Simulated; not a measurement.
# Single-point calculation of BaN2

- system: BaN2 (C2/c, 6 atoms in the cell)
- method: DFT PBE, scalar-relativistic, plane waves, PAW, no spin polarisation

The structure derives from an entry of the Crystallography Open Database. Figures and captions count atoms from 1; the log counts them from 0 in places.

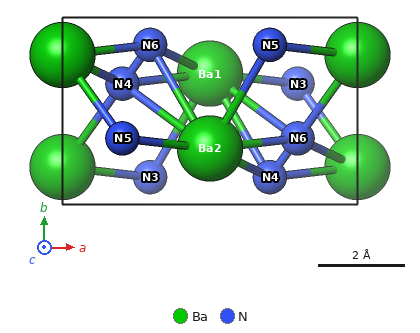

*The structure (ball-and-stick view of the cell 2 times as large as that of the calculation, set on its symmetry axes, along the c axis; atoms are numbered from 1 in the order of the input). An atom can appear more than once, as a periodic image.*

## The input
```yaml
crystal:
  lattice:
    - [3.5872502813, -2.1981501724, 0.0]
    - [3.5872502813, 2.1981501724, 0.0]
    - [-1.8585301457, 0.0, 6.9966705487]
  atoms:
    - { symbol: Ba, position: [0.7996, 0.2004, 0.25] }
    - { symbol: Ba, position: [0.2004, 0.7996, 0.75] }
    - { symbol: "N", position: [0.1507, 0.4433, 0.0454] }
    - { symbol: "N", position: [0.5567, 0.8493, 0.4546] }
    - { symbol: "N", position: [0.8493, 0.5567, 0.9546] }
    - { symbol: "N", position: [0.4433, 0.1507, 0.5454] }
basis:
  ecutwfc: 420
  ecutrho_ratio: 4
kpoints:
  mp_grid: { grid: [6, 6, 4] }
hamiltonian:
  xc: pbe
scf:
  occupations: { method: gaussian, width: 0.05 }
output:
  forces: true
  stress: true
  eigenvalues: true
```

Command:
```bash
dft run input.yaml --threads 4 --pin off --max-ram 8192MiB --backend cpu --events-out ev --progress --plain --runs-dir out
```

## Log
```
Engine: dft, aarch64-unknown-linux-gnu
Pseudopotentials: kind: paw
Pseudopotential: Ba, paw, valence charge 10, recommended cutoff 420 eV (normal), Ba.paw
Pseudopotential: N, paw, valence charge 5, recommended cutoff 420 eV (normal), N.paw
Functional definition: PBE
  parameter kappa = 0.804
  parameter beta = 0.06672455060314922
  exchange = pbe_x(kappa = kappa, mu = beta*pi^2/3)
  correlation = pbe_c(beta = beta)
Crystal: 6 atoms, lattice volume = 110.342 Å³
Basis set: ecut = 420 eV, 2149 PW (Γ), exchange–correlation on 60×60×100 points (8 copies of the dense FFT grid, shifted against one another)
Bands: 26, of which v1, the nominal top of the filled ones, is band 20 counted from 1 (19 counted from 0)
Symmetry: 4 space group operations
Space group: C2/c (ITA 15), of the structure as read, at distance tolerance 4.8e-5 Å
k-points: 47 of 144
Non-local potential: Ba, projectors of the file, l = 0: 3, l = 1: 2, l = 2: 2, l = 3: 2
Non-local potential: N, projectors of the file, l = 0: 2, l = 1: 2, l = 2: 1
PAW form: soft (Blöchl's): semilocal exchange-correlation on the pseudo side does not see the compensation charge
PAW one-centre angular grid: Ba, 194 points (default); XC on 64 Gauss nodes
PAW one-centre angular grid: N, 110 points (default); XC on 64 Gauss nodes
Initial density: superposition of atomic densities (neutral atoms: chi_scale 0, normalization atom), corrected by the library's trained network
Initial wavefunctions: pseudopotential atomic-orbital guess
Functional: x = pbe(κ = 0.804, μ = 0.2195149727645171), c = pbe(β = 0.06672455060314922)
SCF iter   1: F=—  HF=-13438.276722 eV  |F-HF|=—  |Δ(HF+E_count)|=         —  Δρ=5.45e-3  dr2=2.33e-2  ethr=1.77e-3  ⟨swp⟩=8.4  Hψ=7211  notcnv=0
preconditioner: auto → Kerker (q_TF=auto, 2.304 Å⁻¹)  [metal: Δε(μ)=0.010 eV  Ē_g=11.255 eV  σ=0.050 eV  W_gap=0.12  n_scr=28 (ndim 8)  ℏωp=20.0 eV  f_vac=0.000  D(μ)=5.16/eV (n_scr^D=40)]
SCF iter   2: F=—  HF=-13438.279279 eV  |F-HF|=—  |Δ(HF+E_count)|=   2.56e-3  Δρ=2.77e-3  dr2=8.47e-3  ethr=5.83e-5  ⟨swp⟩=1.2  Hψ=1618  notcnv=0  defer=7
SCF iter   3: F=—  HF=-13438.280369 eV  |F-HF|=—  |Δ(HF+E_count)|=   1.09e-3  Δρ=6.94e-4  dr2=5.96e-4  ethr=2.12e-5  ⟨swp⟩=2.8  Hψ=2049  notcnv=0  defer=7
SCF iter   4: F=—  HF=-13438.280564 eV  |F-HF|=—  |Δ(HF+E_count)|=   1.94e-4  Δρ=2.78e-4  dr2=7.02e-5  ethr=1.49e-6  ⟨swp⟩=2.7  Hψ=2032  notcnv=0  defer=7
SCF iter   5: F=—  HF=-13438.280566 eV  |F-HF|=—  |Δ(HF+E_count)|=   2.47e-6  Δρ=5.84e-5  dr2=4.71e-6  ethr=1.75e-7  ⟨swp⟩=2.0  Hψ=1636  notcnv=0  defer=7
SCF iter   6: F=—  HF=-13438.280570 eV  |F-HF|=—  |Δ(HF+E_count)|=   3.64e-6  Δρ=1.95e-5  dr2=6.27e-7  ethr=1.18e-8  ⟨swp⟩=2.1  Hψ=1953  notcnv=0  defer=7
SCF iter   7: F=-13438.280570 eV  HF=-13438.280570 eV  |F-HF|=1.64e-9  |Δ(HF+E_count)|=   1.64e-7  Δρ=4.64e-6  dr2=3.47e-8  ethr=2.50e-10  ⟨swp⟩=9.8  Hψ=6547  notcnv=0
SCF 1 converged in 7 iterations: F = -13438.280570 eV  dr2 = 3.47e-8
  greatest PAW one-centre occupation: 0.953 electrons in one spin orbital (limit 2), on the Ba atom at site 1 (counted from 0), in its partial waves of l = 0
SCF converged after 7 iterations
Free energy (F): -13438.280570 eV
Harris-Foulkes:  -13438.280570 eV  (|F-HF|=1.64e-9)
Internal energy: -13438.274190 eV  (E = F + TS)
E sigma→0 (E₀):  -13438.277380 eV
Entropy (-TS):   -0.006380 eV (-1.063 meV/atom)
Fermi energy:    9.524092 eV
--- Per-component energies (eV) ---
  E_band       = -98.014118
  E_kinetic    = 856.397820
  E_local      = -1498.101961  (includes V_loc(G=0)·N_el)
  E_nonlocal   = 300.654703
  E_hartree    = 482.544631
  E_xc         = -575.224423
  E_vxc        = -574.870253  (∫ρ·V_xc dr)
  E_paw        = -10960.029944  (= ΣΔE_a)
  E_vpaw       = -147.180100  (= ΣTr[D̂ρ^β])
  E_aug_tail   = 0.000378  (compensation charges beyond the density's cutoff)
  E_ewald      = -2044.515393
  E_smearing   = -0.006380  (= −TS)
  E_closure    = 0.000000  (closes the sum)
  Σ components = -13438.280570   (vs F -13438.280570, Δ=0.00e0)
--- Forces (eV/Å), atoms counted from 1 ---
  atom   1  Ba     0.00000000     0.16542167    -0.00000000
  atom   2  Ba     0.00000000    -0.16542167     0.00000000
  atom   3  N      0.16776186    -0.29835352     0.20771085
  atom   4  N     -0.16776186    -0.29835352    -0.20771085
  atom   5  N     -0.16776186     0.29835352    -0.20771085
  atom   6  N      0.16776186     0.29835352     0.20771085
  max |Σ_I F_I| component: 5.55e-17 eV/Å
--- Stress (GPa, compression-positive) ---
        1.021796       0.000000       0.104080
        0.000000       1.368046       0.000000
        0.104081       0.000000       1.551027
  P = ⅓ Tr σ = 1.3136 GPa (13.136 kbar)
--- Band table (eV; the first three rows and the last of 47) ---
  k-point 0: bands = ["-18.3434", "-18.1997", "-12.6391", "-12.4560", "-3.8570", "-3.4295", "-3.4225", "-3.4135", "-3.3677", "-3.2954", "-0.6998", "-0.6585", "2.3920", "2.6554", "2.7789", "2.8170", "3.2509", "3.5403", "8.7540", "8.8105", "9.0669", "9.8600", "11.9795", "12.3466", "13.0616", "13.1091"]
  k-point 1: bands = ["-18.3230", "-18.2214", "-12.6114", "-12.4819", "-3.7963", "-3.4968", "-3.4277", "-3.4235", "-3.3494", "-3.2993", "-0.6877", "-0.6591", "2.4391", "2.4774", "2.5987", "3.0571", "3.2826", "3.5983", "8.8619", "8.8881", "9.0590", "9.5959", "11.9008", "12.2360", "12.6055", "13.0807"]
  k-point 2: bands = ["-18.2729", "-18.2729", "-12.5458", "-12.5458", "-3.6471", "-3.6471", "-3.4360", "-3.4360", "-3.3171", "-3.3171", "-0.6675", "-0.6675", "2.3776", "2.3776", "2.8055", "2.8055", "3.5530", "3.5530", "9.0146", "9.0146", "9.1637", "9.1637", "11.8121", "11.8121", "12.9281", "12.9281"]
  k-point 46: bands = ["-18.1751", "-18.1751", "-12.5942", "-12.5942", "-4.0039", "-4.0039", "-3.7967", "-3.7967", "-3.7544", "-3.7544", "-0.4365", "-0.4365", "2.6515", "2.6515", "2.9351", "2.9351", "3.7894", "3.7894", "8.2609", "8.2609", "10.3610", "10.3610", "13.1781", "13.1781", "14.0335", "14.0335"]
```

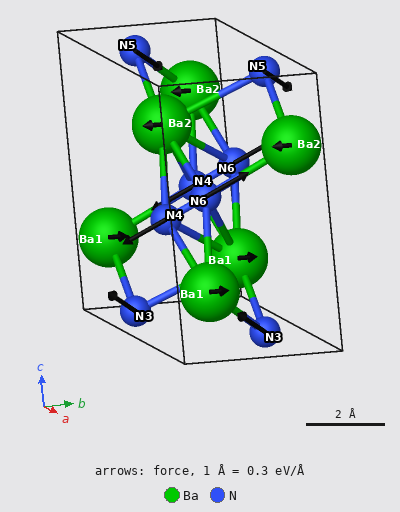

*Forces on the atoms as black arrows (ball-and-stick view of the cell 2 times as large as that of the calculation, set on its symmetry axes, seen slightly off an axis; atoms are numbered from 1 in the order of the input).*

The largest act on all 4 N atoms (0.40 eV/Å); Ba1, Ba2 (0.17 eV/Å). The geometry is not a stationary point of this energy.

## Key numbers

| quantity | value |
| --- | --- |
| outcome | converged |
| space group (tolerance 0.01 Å) | C2/c (15) |
| electrons treated | 40 |
| free energy | −13438.2806 eV |
| Fermi energy | 9.524 eV |
| gap on the k-point mesh | none (metallic) |
| pressure | 1.31 GPa |
| largest force (length of the vector) | 0.400 eV/Å |
| hardware | 4 threads of Arm Neoverse V1, 24 GiB of memory available, shared host |
| wall time | 2.5 s (CPU time 9.4 s) |
| peak memory | 0.46 GiB |
